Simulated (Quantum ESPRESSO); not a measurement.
# Angle-resolved view of bilayer H-MoS2, part 6 of 6

How far below the vacuum do the levels of bilayer H-MoS2 lie, and where along the normal do they sit?

What experiments report for this system:
- Band energy, splitting of the two upper valence bands at Gamma (interlayer coupling of S pz): 720 meV (static ARPES, 80 eV photons; epitaxial bilayer on Ag(111); 70 K; Bilayer supported on metallic Ag(111), not freestanding). “Momentum-resolved linear dichroism in bilayer MoS2”, 2019, arxiv:1910.01848.
- Spin–orbit splitting, A-B exciton energy separation at K, 2H bilayer (includes interlayer coupling): 180 meV (photoluminescence; exfoliated natural bilayer encapsulated in hBN; 5 K; exciton energy difference including interlayer coupling, not pure spin-orbit splitting; disagrees with the paper's quoted A and B energies (140 meV)). “The optical response of artificially twisted MoS2 bilayers”, 2021, pmc:8382769.
- Band energy, upper valence subband at Gamma (VB maximum), binding energy against Fermi level (approximate): 1.3 eV (ARPES; MBE-grown, nominal 1.4 ML, bilayer growth on graphene/Ir(111); 20 K; Mixed-thickness sample (1.4 ML total coverage); relative to the substrate-dependent Fermi level). “Narrow photoluminescence peak of epitaxial MoS2 on graphene/Ir(111)”, 2018, arxiv:1809.01886.

Quantum ESPRESSO 7.5; DFT, PBEsol, plane waves, ultrasoft GBRV pseudopotentials, scalar-relativistic (the session's first sound run).

So far, gap on the k-mesh (eV): step 3 (relaxing the atoms) 0.912; step 7 (with spin–orbit coupling: self-consistent run) 0.907.

### Step 9. With spin–orbit coupling

Level of this step: DFT, PBEsol, plane waves, norm-conserving PseudoDojo pseudopotentials, with spin-orbit coupling (Quantum ESPRESSO).

The bands are solved at chosen points on the fixed potential.

Input file bands.in:

```
&control
  calculation = 'bands'
  prefix = 'pes'
  outdir = './tmp'
  pseudo_dir = './pp'
  verbosity = 'high'
/
&system
  ibrav = 0
  nat = 6
  ntyp = 2
  ecutwfc = 80.0
  ecutrho = 320.0
  occupations = 'smearing'
  nbnd = 68
  smearing = 'fd'
  degauss = 0.00147
  noncolin = .true.
  lspinorb = .true.
/
&electrons
  conv_thr = 3.6e-08
  mixing_beta = 0.3
  electron_maxstep = 120
  mixing_mode = 'local-TF'
  diago_full_acc = .true.
/
ATOMIC_SPECIES
S 32.0600 S.upf
Mo 95.9500 Mo.upf
CELL_PARAMETERS angstrom
 3.168999940 0.000000000 0.000000000
 -1.584499970 2.744433170 0.000000000
 0.000000000 0.000000000 24.292295430
ATOMIC_POSITIONS crystal
S 0.333333330 0.666666670 0.684242160
Mo 0.666666670 0.333333330 0.620724500
S 0.333333330 0.666666670 0.557213620
S 0.666666670 0.333333330 0.442786380
Mo 0.333333330 0.666666670 0.379275500
S 0.666666670 0.333333330 0.315757840
K_POINTS crystal
61
 0.33333333 0.33333333 0.00000000 1
 0.31666667 0.31666667 0.00000000 1
 0.30000000 0.30000000 0.00000000 1
 0.28333333 0.28333333 0.00000000 1
 0.26666667 0.26666667 0.00000000 1
 0.25000000 0.25000000 0.00000000 1
 ! [... 53 more points ...]
 0.34166667 0.31666667 0.00000000 1
 0.33333333 0.33333333 0.00000000 1
```

The run is started by

```sh
$ OMP_NUM_THREADS=1 mpirun -n 4 pw.x -nk 4 -in bands.in > bands.out
```

The log of the run:

```text
[banner, memory and clock lines left out]
Program PWSCF v.7.5 starts

          URL

     Atomic positions and unit cell read from directory:
     ./tmp/pes.save/

     Message from routine setup:
     using ibrav=0 with symmetry is DISCOURAGED, use correct ibrav instead

     G-vector sticks info

     bravais-lattice index     =            0
     lattice parameter (alat)  =       5.9885  a.u.
     unit-cell volume          =    1425.7391 (a.u.)^3
     number of atoms/cell      =            6
     number of atomic types    =            2
     number of electrons       =        52.00
     number of Kohn-Sham states=           68
     kinetic-energy cutoff     =      80.0000  Ry
     charge density cutoff     =     320.0000  Ry
     Exchange-correlation= PBESOL
                           (   1   4  10   8   0   0   0)
     Non magnetic calculation with spin-orbit

     celldm(1)=   5.988542  celldm(2)=   0.000000  celldm(3)=   0.000000
     celldm(4)=   0.000000  celldm(5)=   0.000000  celldm(6)=   0.000000

     crystal axes: (cart. coord. in units of alat)
               a(1) = (   1.000000   0.000000   0.000000 )
               a(2) = (  -0.500000   0.866025   0.000000 )
               a(3) = (   0.000000   0.000000   7.665603 )

     reciprocal axes: (cart. coord. in units 2 pi/alat)
               b(1) = (  1.000000  0.577351 -0.000000 )
               b(2) = (  0.000000  1.154701  0.000000 )
               b(3) = (  0.000000 -0.000000  0.130453 )

     PseudoPot. # 1 for S  read from file:
     ./pp/S.upf
     Pseudo is Norm-conserving + core correction, Zval =  6.0
     Generated using ONCVPSP code by D. R. Hamann
     Using radial grid of 1146 points, 10 beta functions with:
                l(1) =   0
                l(2) =   0
                l(3) =   1
                l(4) =   1
                l(5) =   1
                l(6) =   1
                l(7) =   2
                l(8) =   2
                l(9) =   2
               l(10) =   2

     PseudoPot. # 2 for Mo read from file:
     ./pp/Mo.upf
     Pseudo is Norm-conserving + core correction, Zval = 14.0
     Generated using ONCVPSP code by D. R. Hamann
     Using radial grid of 1640 points, 10 beta functions with:
                l(1) =   0
                l(2) =   0
                l(3) =   1
                l(4) =   1
                l(5) =   1
                l(6) =   1
                l(7) =   2
                l(8) =   2
                l(9) =   2
               l(10) =   2

     atomic species   valence    mass     pseudopotential
     S                 6.00    32.06000     S ( 1.00)
     Mo               14.00    95.95000     Mo( 1.00)

     12 Sym. Ops., with inversion, found

                                    s                        frac. trans.

      isym =  1     identity

 cryst.   s( 1) = (     1          0          0      )
                  (     0          1          0      )
                  (     0          0          1      )

 cart.    s( 1) = (  1.0000000  0.0000000  0.0000000 )
                  (  0.0000000  1.0000000  0.0000000 )
                  (  0.0000000  0.0000000  1.0000000 )

      isym =  2     180 deg rotation - cart. axis [1,0,0]

 cryst.   s( 2) = (     1          0          0      )
                  (    -1         -1          0      )
                  (     0          0         -1      )

 cart.    s( 2) = (  1.0000000  0.0000000  0.0000000 )
                  (  0.0000000 -1.0000000  0.0000000 )
                  (  0.0000000  0.0000000 -1.0000000 )

      isym =  3     120 deg rotation - cryst. axis [0,0,1]

 cryst.   s( 3) = (     0          1          0      )
                  (    -1         -1          0      )
                  (     0          0          1      )

 cart.    s( 3) = ( -0.5000000 -0.8660258  0.0000000 )
                  (  0.8660250 -0.5000000  0.0000000 )
                  (  0.0000000  0.0000000  1.0000000 )

      isym =  4     120 deg rotation - cryst. axis [0,0,-1]

 cryst.   s( 4) = (    -1         -1          0      )
                  (     1          0          0      )
                  (     0          0          1      )

 cart.    s( 4) = ( -0.5000000  0.8660258  0.0000000 )
                  ( -0.8660250 -0.5000000  0.0000000 )
                  (  0.0000000  0.0000000  1.0000000 )

      isym =  5     180 deg rotation - cryst. axis [0,1,0]

 cryst.   s( 5) = (    -1         -1          0      )
[...]
cart.    s( 5) = ( -0.5000000 -0.8660258  0.0000000 )
[...]
isym =  6     180 deg rotation - cryst. axis [1,1,0]

 cryst.   s( 6) = (     0          1          0      )
[...]
cart.    s( 6) = ( -0.5000000  0.8660258  0.0000000 )
[...]
isym =  7     inversion

 cryst.   s( 7) = (    -1          0          0      )
[...]
cart.    s( 7) = ( -1.0000000  0.0000000  0.0000000 )
[...]
isym =  8     inv. 180 deg rotation - cart. axis [1,0,0]

 cryst.   s( 8) = (    -1          0          0      )
[...]
cart.    s( 8) = ( -1.0000000  0.0000000  0.0000000 )
[...]
isym =  9     inv. 120 deg rotation - cryst. axis [0,0,1]

 cryst.   s( 9) = (     0         -1          0      )
[...]
cart.    s( 9) = (  0.5000000  0.8660258  0.0000000 )
[...]
isym = 10     inv. 120 deg rotation - cryst. axis [0,0,-1]

 cryst.   s(10) = (     1          1          0      )
[...]
cart.    s(10) = (  0.5000000 -0.8660258  0.0000000 )
[...]
isym = 11     inv. 180 deg rotation - cryst. axis [0,1,0]

 cryst.   s(11) = (     1          1          0      )
                  (     0         -1          0      )
                  (     0          0          1      )

 cart.    s(11) = (  0.5000000  0.8660258  0.0000000 )
                  (  0.8660250 -0.5000000  0.0000000 )
                  (  0.0000000  0.0000000  1.0000000 )

      isym = 12     inv. 180 deg rotation - cryst. axis [1,1,0]

 cryst.   s(12) = (     0         -1          0      )
                  (    -1          0          0      )
                  (     0          0          1      )

 cart.    s(12) = (  0.5000000 -0.8660258  0.0000000 )
                  ( -0.8660250 -0.5000000  0.0000000 )
                  (  0.0000000  0.0000000  1.0000000 )

   Cartesian axes

     site n.     atom                  positions (alat units)
         1        S      tau(   1) = (  -0.0000000   0.5773500   5.2451288  )
         2        Mo     tau(   2) = (   0.5000000   0.2886750   4.7582276  )
         3        S      tau(   3) = (  -0.0000000   0.5773500   4.2713784  )
[...]
k(    9) = (   0.2000000   0.3464103   0.0000000), wk =   0.0163934
        k(   10) = (   0.1833333   0.3175428   0.0000000), wk =   0.0163934
        k(   11) = (   0.1666667   0.2886753   0.0000000), wk =   0.0163934
        k(   12) = (   0.1500000   0.2598077   0.0000000), wk =   0.0163934
        k(   13) = (   0.1333333   0.2309402   0.0000000), wk =   0.0163934
        k(   14) = (   0.1166667   0.2020727   0.0000000), wk =   0.0163934
        k(   15) = (   0.1000000   0.1732052   0.0000000), wk =   0.0163934
        k(   16) = (   0.0833333   0.1443376   0.0000000), wk =   0.0163934
[...]
cryst. coord.
[...]
k(   54) = (   0.3916667   0.2166667   0.0000000), wk =   0.0163934
        k(   55) = (   0.3833333   0.2333333   0.0000000), wk =   0.0163934
        k(   56) = (   0.3750000   0.2500000   0.0000000), wk =   0.0163934
        k(   57) = (   0.3666667   0.2666667   0.0000000), wk =   0.0163934
        k(   58) = (   0.3583333   0.2833333   0.0000000), wk =   0.0163934
        k(   59) = (   0.3500000   0.3000000   0.0000000), wk =   0.0163934
        k(   60) = (   0.3416667   0.3166667   0.0000000), wk =   0.0163934
        k(   61) = (   0.3333333   0.3333333   0.0000000), wk =   0.0163934

     Dense  grid:   137625 G-vectors     FFT dimensions: (  36,  36, 270)

     Dynamical RAM for                 wfc:      35.75 MB

     Dynamical RAM for     wfc (w. buffer):      35.75 MB

     Dynamical RAM for           str. fact:       4.20 MB

     Dynamical RAM for           local pot:       0.00 MB

     Dynamical RAM for          nlocal pot:      53.63 MB

     Dynamical RAM for                qrad:       7.52 MB

     Dynamical RAM for          rho,v,vnew:      57.24 MB

     Dynamical RAM for           G-vectors:       8.92 MB

     Dynamical RAM for          h,s,v(r/c):       0.85 MB

     Dynamical RAM for          <psi|beta>:       0.42 MB

     Dynamical RAM for                 psi:      71.50 MB

     Dynamical RAM for                hpsi:      71.50 MB

     Dynamical RAM for      wfcinit/wfcrot:      53.73 MB

     The potential is recalculated from file :
     ./tmp/pes.save/charge-density

     Starting wfcs are   72 randomized atomic wfcs

     Band Structure Calculation
     Davidson diagonalization with overlap

     Computing kpt #:     1  of    16 on this pool

     Computing kpt #:     2  of    16 on this pool

     Computing kpt #:     3  of    16 on this pool

     Computing kpt #:     4  of    16 on this pool

     Computing kpt #:     5  of    16 on this pool

     Computing kpt #:     6  of    16 on this pool

     Computing kpt #:     7  of    16 on this pool

     Computing kpt #:     8  of    16 on this pool

     Computing kpt #:     9  of    16 on this pool

     Computing kpt #:    10  of    16 on this pool

     Computing kpt #:    11  of    16 on this pool

     Computing kpt #:    12  of    16 on this pool

     Computing kpt #:    13  of    16 on this pool

     Computing kpt #:    14  of    16 on this pool

     Computing kpt #:    15  of    16 on this pool

     Computing kpt #:    16  of    16 on this pool

     ethr =  6.92E-11,  avg # of iterations = 30.3

     End of band structure calculation

          k = 0.3333 0.5774 0.0000 ( 17178 PWs)   bands (ev):

   -58.4220 -58.4220 -58.4220 -58.4220 -34.3838 -34.3838 -34.3573 -34.3573
   -31.9730 -31.9730 -31.9185 -31.9185 -31.8514 -31.8514 -31.8342 -31.8342
    -9.7928  -9.7928  -9.7298  -9.7298  -9.6672  -9.6672  -9.6575  -9.6575
    -3.4028  -3.4028  -3.2590  -3.2590  -2.5493  -2.5493  -2.5144  -2.5144
    -2.0621  -2.0621  -1.8436  -1.8436  -1.4675  -1.4675  -1.4434  -1.4434
    -0.7058  -0.7058  -0.6656  -0.6656   0.2066   0.2066   0.2348   0.2348
     2.0957   2.0957   2.2909   2.2909   3.8961   3.8961   3.8989   3.8989
     4.9491   4.9491   5.6809   5.6809   5.8131   5.8131   5.9413   5.9413
     7.1690   7.1690   7.2511   7.2511

          k = 0.3167 0.5485 0.0000 ( 17156 PWs)   bands (ev):

   -58.4221 -58.4221 -58.4221 -58.4221 -34.3832 -34.3832 -34.3570 -34.3570
   -31.9725 -31.9725 -31.9196 -31.9196 -31.8491 -31.8491 -31.8331 -31.8331
    -9.8070  -9.8070  -9.7379  -9.7379  -9.6732  -9.6732  -9.6614  -9.6614
    -3.3832  -3.3832  -3.2407  -3.2407  -2.6488  -2.6488  -2.5721  -2.5721
    -1.9400  -1.9400  -1.8194  -1.8194  -1.4709  -1.4709  -1.3843  -1.3843
    -0.7754  -0.7754  -0.6147  -0.6147   0.1590   0.1590   0.3157   0.3157
     2.0656   2.0656   2.2573   2.2573   3.9314   3.9314   3.9440   3.9440
     4.9616   4.9616   5.6724   5.6724   5.7811   5.7811   5.9164   5.9164
     7.1269   7.1269   7.2634   7.2634

          k = 0.3000 0.5196 0.0000 ( 17200 PWs)   bands (ev):

[...]
7.0403   7.0403   7.2705   7.2705

          k = 0.2833 0.4907 0.0000 ( 17182 PWs)   bands (ev):

[...]
6.9379   6.9379   7.2617   7.2617

          k = 0.2667 0.4619 0.0000 ( 17206 PWs)   bands (ev):

[...]
6.8376   6.8376   7.2396   7.2396

          k = 0.2500 0.4330 0.0000 ( 17209 PWs)   bands (ev):

[...]
6.7532   6.7532   7.2071   7.2071

          k = 0.2333 0.4041 0.0000 ( 17191 PWs)   bands (ev):

[...]
6.6892   6.6892   7.1629   7.1629

          k = 0.2167 0.3753 0.0000 ( 17241 PWs)   bands (ev):

[...]
6.6382   6.6382   7.1005   7.1005

          k = 0.2000 0.3464 0.0000 ( 17253 PWs)   bands (ev):

[...]
6.5849   6.5849   7.0110   7.0110

          k = 0.1833 0.3175 0.0000 ( 17265 PWs)   bands (ev):

[...]
6.5134   6.5134   6.8878   6.8878

          k = 0.1667 0.2887 0.0000 ( 17257 PWs)   bands (ev):

[...]
6.4128   6.4128   6.7289   6.7289

          k = 0.1500 0.2598 0.0000 ( 17281 PWs)   bands (ev):

[...]
6.2798   6.2798   6.5379   6.5379

          k = 0.1333 0.2309 0.0000 ( 17277 PWs)   bands (ev):

[...]
6.1183   6.1183   6.3223   6.3223

          k = 0.1167 0.2021 0.0000 ( 17257 PWs)   bands (ev):

[...]
5.9367   5.9367   6.0931   6.0931

          k = 0.1000 0.1732 0.0000 ( 17297 PWs)   bands (ev):

[...]
5.7464   5.7464   5.8626   5.8626

          k = 0.0833 0.1443 0.0000 ( 17313 PWs)   bands (ev):

[...]
5.5600   5.5600   5.6443   5.6443

[...]
6.6019   6.6019   6.6597   6.6597

          k = 0.4500 0.3753 0.0000 ( 17180 PWs)   bands (ev):

[...]
6.5382   6.5382   6.7143   6.7143

          k = 0.4417 0.3897 0.0000 ( 17190 PWs)   bands (ev):

[...]
6.4889   6.4889   6.7792   6.7792

          k = 0.4333 0.4041 0.0000 ( 17180 PWs)   bands (ev):

[...]
6.4797   6.4797   6.8483   6.8483

          k = 0.4250 0.4186 0.0000 ( 17176 PWs)   bands (ev):

[...]
6.5155   6.5155   6.9187   6.9187

          k = 0.4167 0.4330 0.0000 ( 17182 PWs)   bands (ev):

[...]
6.5783   6.5783   6.9877   6.9877

          k = 0.4083 0.4474 0.0000 ( 17166 PWs)   bands (ev):

[...]
6.6532   6.6532   7.0531   7.0531

          k = 0.4000 0.4619 0.0000 ( 17162 PWs)   bands (ev):

[...]
-2.0247  -2.0247  -1.6199  -1.6199  -1.0566  -1.0566  -0.8970  -0.8970
    -0.5446  -0.5446  -0.4047  -0.4047   0.1908   0.1908   0.5466   0.5466
     1.8541   1.8541   2.0395   2.0395   4.2570   4.2570   4.3165   4.3165
     5.2242   5.2242   5.4331   5.4331   5.5665   5.5665   5.9303   5.9303
     6.7325   6.7325   7.1123   7.1123

          k = 0.3917 0.4763 0.0000 ( 17162 PWs)   bands (ev):

   -58.4235 -58.4235 -58.4235 -58.4235 -34.3784 -34.3784 -34.3557 -34.3557
   -31.9726 -31.9726 -31.9347 -31.9347 -31.8249 -31.8249 -31.8191 -31.8191
    -9.8989  -9.8989  -9.8072  -9.8072  -9.7258  -9.7258  -9.6957  -9.6957
    -3.2465  -3.2465  -3.1003  -3.1003  -3.0809  -3.0809  -2.9573  -2.9573
[... further rows ...]
```

Elapsed: 4 min, on 4 MPI ranks of AMD EPYC 9R45, shared host.

Numbers from this step:

* gap on the path: 0.9071 eV
* least direct gap on the path: 1.605 eV
* valence top on path: -5.00e-4 eV

Electronic bands along the path, in eV, zero at the valence-band maximum; v1 is the highest filled band, c1 the lowest empty one:

```tsv
point	v4	v3	v2	v1	c1	c2	c3	c4
K	-0.89	-0.89	-0.70	-0.70	0.91	0.91	0.91	0.91
Γ	-0.88	-0.88	0.00	0.00	1.99	1.99	2.02	2.02
M	-1.46	-1.46	-1.35	-1.35	1.50	1.50	1.54	1.54
K	-0.89	-0.89	-0.70	-0.70	0.91	0.91	0.91	0.91
```

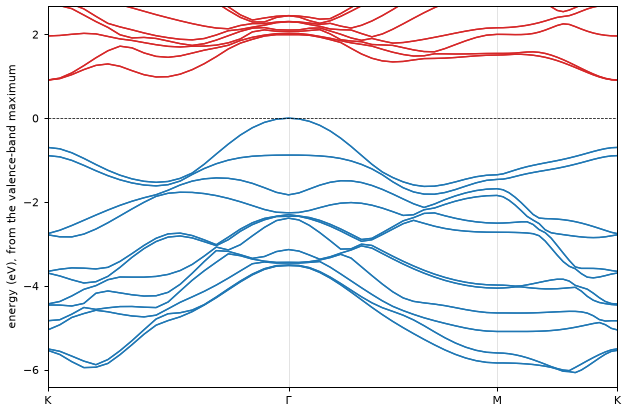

Electronic bands along the path; lines of filled and empty bands in two colours.

On this path the gap is indirect, 0.91 eV, with the valence top at Γ and the conduction bottom at K. The least direct gap is 1.61 eV.

### Step 10. Outcome

| Quantity | Value |
| --- | --- |
| ionisation potential | 5.26 eV |
| electron affinity (Kohn–Sham) | 4.34 eV |

In words: The valence top of bilayer H-MoS2 lies 5.26 eV below the vacuum and the lowest empty level 4.34 eV without spin–orbit coupling (5.24 and 4.34 eV with it). The gap on the path is indirect, from Γ to K; with spin–orbit coupling it is indirect, from Γ to K, 0.91 eV. No difference from the measured values is worked out, since they weren't matched one to one with these outputs. The in-plane lattice is the parent's, not this functional's own, and band edges are sensitive to such strain. The affinity uses the Kohn–Sham gap, which is too small, so the true affinity is lower and the true ionisation potential usually higher.

[Logs are printed without paths, hosts, clocks, repeated set-up lines and the standing remarks that a program may print on its own settings, such as how far it seeks lower states.]

[Hosts, paths, dates, database ids (printed as entryN), source tags and the programs' standing remarks are cut or masked in the printed files.]

[Maps of the electrostatic potential energy from the unnamed code leave out the sawtooth potential of an applied field or a dipole correction, so their vacuum need not be flat; work functions include it.]
